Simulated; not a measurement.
# Single-point calculation of MoS$_{2}$

MoS$_{2}$ (P1, 3 atoms in the cell), computed with DFT PBE+D3(BJ), scalar-relativistic, plane waves, PAW, PAW set soft_1, no spin polarisation.

The structure derives from an entry of the Crystallography Open Database. Figures and captions count atoms from 1; the log counts them from 0 in places.

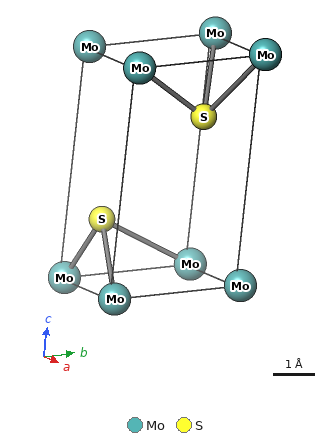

*The structure (ball-and-stick view of the cell of the calculation, set on other vectors, seen slightly off an axis). An atom can appear more than once, as a periodic image.*

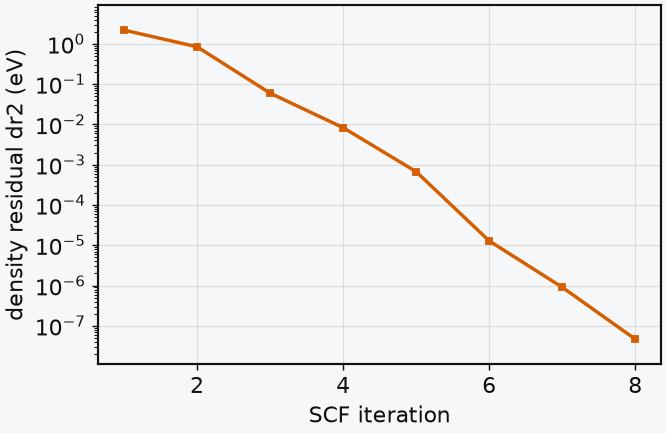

*Convergence of the self-consistent field: density residual dr2 against the SCF iteration.*

The residual falls at every step.

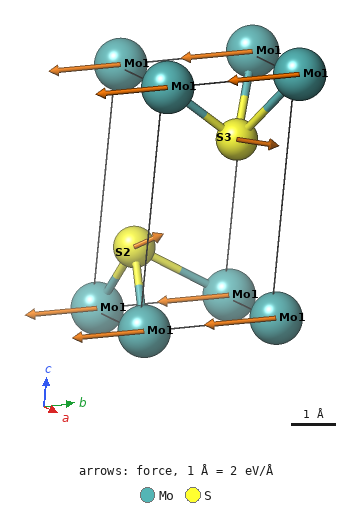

*Forces on the atoms as orange arrows (ball-and-stick view of the cell of the calculation, set on other vectors, seen slightly off an axis; atoms are numbered from 1 in the order of the input).*

The largest act on Mo1 (3.39 eV/Å); S3 (2.07 eV/Å); S2 (1.58 eV/Å). The geometry is not a stationary point of this energy.

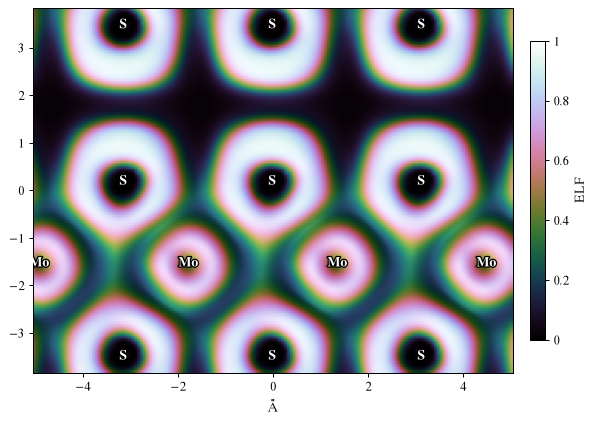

*Electron localisation function on the (101̄) plane of the conventional cell.*

The section cuts through Mo and S sites. Mo–S (2.21 Å): the ELF is about 0.45 at the midpoint. Mo–S (2.39 Å): the ELF is about 0.40 at the midpoint. Mo–S (2.48 Å): the ELF is about 0.35 at the midpoint. The strong features right at Mo lie inside the PAW spheres (semicore, d or f shells) and say nothing about bonding. In a PAW calculation such maps are meaningful between the atoms, not at the nuclei.

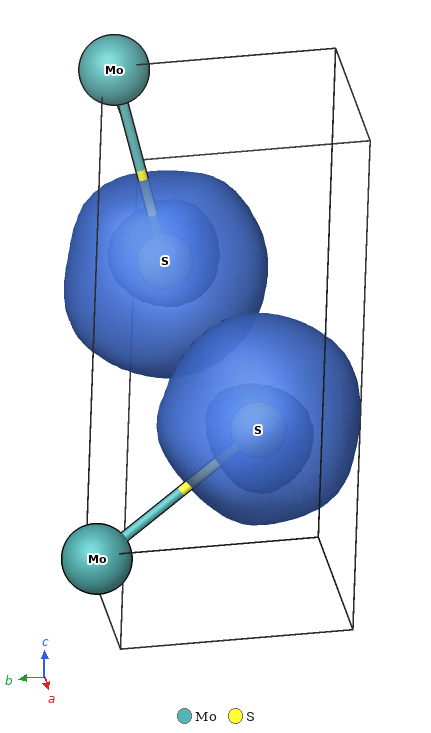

*Isosurface of the ELF at 0.7 (blue), seen at an oblique angle. Core shells and regions of very low density are left out. Sticks mark near contacts. The outline is the cell set on symmetry axes.*

Profiles from the grid: Mo–S (2.21 Å): the ELF is about 0.45 at the midpoint. Mo–S (2.26 Å): the ELF is about 0.45 at the midpoint.

The input and output of the run follow.

### Input
```yaml
crystal:
  lattice:
    - [1.5671157387, 0.9047746936, 5.9549887142]
    - [-1.5671157387, 0.9047746936, 5.9549887142]
    - [0.0, -1.8095493872, 5.9549887142]
  atoms:
    - { symbol: Mo, position: [0.0332032881, 0.0088967942, -0.0421000824] }
    - { symbol: S, position: [0.7066846166, 0.7430571695, 0.8193695573] }
    - { symbol: S, position: [0.193943721, 0.2303162739, 0.3066286617] }
basis:
  ecutwfc: 420
kpoints:
  mp_grid: { grid: [15, 15, 15] }
hamiltonian:
  xc: pbe
  pseudopotentials: { kind: paw, paw: { folder: soft_1 } }
  dispersion: d3bj
scf:
  occupations: { method: gaussian, width: 0.15 }
output:
  forces: true
  stress: true
  eigenvalues: true
  write_density: true
  write_potential: true
  elf: true
  volumetric_format: npy
```

Run as:
```bash
dft run input.yaml --threads 2 --pin off --max-ram 4096MiB --backend cpu --events-out ev --progress --plain --runs-dir out
```

### The program's output
```
basis.fft_grid_basis auto: the FFT boxes are laid along the combinations [[1, -1, 0], [0, 1, 0], [0, -1, 1]] of the cell's own vectors, 3.134, 6.224 and 3.134 Å long. The dense box has 24×45×24 points. Along the cell's own vectors, as sized, it would have 45×45×45, 3.52 times as many. basis.fft_grid_basis: typed keeps the cell's own vectors: state it where this run's energies or levels are differenced outside the engine with another run's, or held beside a run that keeps those vectors. Those combinations have planes normal to reciprocal vector 3, as the cell's own vectors have. Each planar average written beside output.write_density, output.write_potential has a row for each plane of the box: 24. The volumetric files lie along those combinations, not along the cell's own vectors: a cube or XSF file states them, and fields.json those of NumPy files.
Engine: dft, aarch64-unknown-linux-gnu
Pseudopotentials: kind: paw
Pseudopotential: Mo, paw, valence charge 14, recommended cutoff 420 eV (normal), [file]
Pseudopotential: S, paw, valence charge 6, recommended cutoff 420 eV (normal), [file]
Functional definition: PBE
  parameter kappa = 0.804
  parameter beta = 0.06672455060314922
  exchange = pbe_x(kappa = kappa, mu = beta*pi^2/3)
  correlation = pbe_c(beta = beta)
Crystal: 3 atoms, lattice volume = 50.661 Å³
Basis set: ecut = 420 eV, 997 PW (Γ), FFT grids on a1−a2, a2, −a2+a3, exchange–correlation on 48×90×48 points (8 copies of the dense FFT grid, shifted against one another)
Bands: 17, of which v1, the nominal top of the filled ones, is band 13 counted from 1 (12 counted from 0)
Symmetry: 1 space group operations
Space group: P1 (ITA 1), of the structure as read, at distance tolerance 3.7e-5 Å
k-points: 1688 of 3375 (time reversal used)
Non-local potential: Mo, projectors of the file, l = 0: 3, l = 1: 2, l = 2: 2, l = 3: 1
Non-local potential: S, projectors of the file, l = 0: 2, l = 1: 2, l = 2: 1
PAW form: soft (Blöchl's): semilocal exchange-correlation on the pseudo side does not see the compensation charge
PAW one-centre angular grid: Mo, 590 points (default); XC on 64 Gauss nodes
PAW one-centre angular grid: S, 110 points (default); XC on 64 Gauss nodes
Initial density: superposition of atomic densities (chi_scale 0.1, normalization cell, long waves kept (reshape's long-wave potential 0.06 eV rms))
Initial wavefunctions: pseudopotential atomic-orbital guess
Functional: x = pbe(κ = 0.804, μ = 0.2195149727645171), c = pbe(β = 0.06672455060314922)
SCF iter   1: F=—  HF=-6763.576312 eV  |F-HF|=—  |Δ(HF+E_count)|=         —  Δρ=5.90e-2  dr2=2.19e0  ethr=3.10e-3  ⟨swp⟩=6.0  Hψ=167375  notcnv=0
preconditioner: auto → Kerker (q_TF=auto, 2.441 Å⁻¹)  [metal: Δε(μ)=0.004 eV  Ē_g=8.377 eV  σ=0.150 eV  W_gap=0.02  n_scr=16 (ndim 8)  ℏωp=22.1 eV  f_vac=0.000  D(μ)=0.92/eV (n_scr^D=2)]
SCF iter   2: F=—  HF=-6763.114490 eV  |F-HF|=—  |Δ(HF+E_count)|=   4.62e-1  Δρ=3.46e-2  dr2=8.44e-1  ethr=3.10e-3  ⟨swp⟩=2.6  Hψ=54502  notcnv=0
SCF iter   3: F=—  HF=-6762.864379 eV  |F-HF|=—  |Δ(HF+E_count)|=   2.50e-1  Δρ=6.57e-3  dr2=5.98e-2  ethr=3.10e-3  ⟨swp⟩=2.1  Hψ=48193  notcnv=0
SCF iter   4: F=—  HF=-6762.858792 eV  |F-HF|=—  |Δ(HF+E_count)|=   5.59e-3  Δρ=2.55e-3  dr2=8.32e-3  ethr=2.30e-4  ⟨swp⟩=2.1  Hψ=45888  notcnv=0
SCF iter   5: F=—  HF=-6762.857795 eV  |F-HF|=—  |Δ(HF+E_count)|=   9.96e-4  Δρ=1.01e-3  dr2=6.72e-4  ethr=3.20e-5  ⟨swp⟩=2.8  Hψ=54720  notcnv=0
SCF iter   6: F=—  HF=-6762.857912 eV  |F-HF|=—  |Δ(HF+E_count)|=   1.17e-4  Δρ=1.51e-4  dr2=1.29e-5  ethr=2.58e-6  ⟨swp⟩=2.0  Hψ=40852  notcnv=0
SCF iter   7: F=—  HF=-6762.857934 eV  |F-HF|=—  |Δ(HF+E_count)|=   2.14e-5  Δρ=4.36e-5  dr2=9.11e-7  ethr=4.95e-8  ⟨swp⟩=2.1  Hψ=45755  notcnv=0
SCF iter   8: F=-6762.857936 eV  HF=-6762.857936 eV  |F-HF|=1.71e-8  |Δ(HF+E_count)|=   1.94e-6  Δρ=8.45e-6  dr2=4.70e-8  ethr=3.85e-10  ⟨swp⟩=13.7  Hψ=261562  notcnv=0
SCF 1 converged in 8 iterations: F = -6762.857936 eV  dr2 = 4.70e-8
  greatest PAW one-centre occupation: 0.999 electrons in one spin orbital (limit 2), on the Mo atom at site 0 (counted from 0), in its partial waves of l = 0
SCF converged after 8 iterations
Free energy (F): -6762.857936 eV
Harris-Foulkes:  -6762.857936 eV  (|F-HF|=1.71e-8)
Internal energy: -6762.848176 eV  (E = F + TS)
E sigma→0 (E₀):  -6762.853056 eV
Entropy (-TS):   -0.009760 eV (-3.253 meV/atom)
Fermi energy:    12.068867 eV
--- Per-component energies (eV) ---
  E_band       = -131.149208
  E_kinetic    = 637.008167
  E_local      = -1776.074946  (includes V_loc(G=0)·N_el)
  E_nonlocal   = 218.021355
  E_hartree    = 677.747756
  E_xc         = -354.916447
  E_vxc        = -386.405468  (∫ρ·V_xc dr)
  E_paw        = -4429.099599  (= ΣΔE_a)
  E_vpaw       = -179.197853  (= ΣTr[D̂ρ^β])
  E_aug_tail   = 0.000048  (compensation charges beyond the density's cutoff)
  E_ewald      = -1734.184244
  E_disp       = -1.350267  (pairwise vdW)
  E_smearing   = -0.009760  (= −TS)
  E_closure    = 0.000000  (closes the sum)
  Σ components = -6762.857936   (vs F -6762.857936, Δ=0.00e0)
--- Forces (eV/Å), atoms counted from 1 ---
  atom   1  Mo    -1.04620950    -3.21540041     0.18427871
  atom   2  S      0.78311231     1.28081758     0.50687422
  atom   3  S      0.26309257     1.93456801    -0.69116813
  max |Σ_I F_I| component: 1.52e-5 eV/Å
--- Stress (GPa, compression-positive) ---
        1.657769       1.617496       2.589435
        1.617496       6.508842      -3.301297
        2.589435      -3.301297       6.119347
  P = ⅓ Tr σ = 4.7620 GPa (47.620 kbar)
--- Band table (eV; the first three rows and the last of 1688) ---
  k-point 0: bands = ["-49.5860", "-23.7801", "-23.5511", "-23.4754", "-3.2522", "-1.5317", "4.8171", "8.3171", "8.4505", "9.7551", "10.3411", "10.7352", "10.8487", "12.9605", "13.0749", "14.7119", "15.0793"]
  k-point 1: bands = ["-49.5840", "-23.7774", "-23.5675", "-23.4813", "-3.1782", "-1.5135", "4.9145", "8.1487", "8.4783", "9.6633", "10.1934", "10.5960", "10.9743", "12.8132", "13.1263", "14.6539", "15.0370"]
  k-point 2: bands = ["-49.5784", "-23.7710", "-23.6144", "-23.4959", "-2.9626", "-1.4590", "5.1871", "7.7705", "8.5253", "9.2436", "9.9419", "10.3752", "11.0220", "12.5743", "13.1964", "14.6366", "14.9911"]
  k-point 1687: bands = ["-49.5407", "-23.9502", "-23.7150", "-23.5769", "-1.4025", "-0.5661", "5.0842", "6.1773", "6.8720", "8.0501", "9.0456", "9.7358", "11.4070", "13.4043", "14.0476", "14.6225", "15.6897"]
```

### Results in brief

```json
{"quantity": "outcome", "value": "converged"}
{"quantity": "space group (tolerance 0.01 Å)", "value": "P1 (1)"}
{"quantity": "electrons treated", "value": "26"}
{"quantity": "free energy", "value": "−6762.8579 eV"}
{"quantity": "Fermi energy", "value": "12.069 eV"}
{"quantity": "gap on the k-point mesh", "value": "none (metallic)"}
{"quantity": "pressure", "value": "4.76 GPa"}
{"quantity": "largest force (length of the vector)", "value": "3.386 eV/Å"}
{"quantity": "hardware", "value": "2 threads of Arm Neoverse N1, 98 GiB of memory available, shared host"}
{"quantity": "wall time", "value": "2.9 min (CPU time 5.8 min)"}
{"quantity": "peak memory", "value": "1.6 GiB"}
```
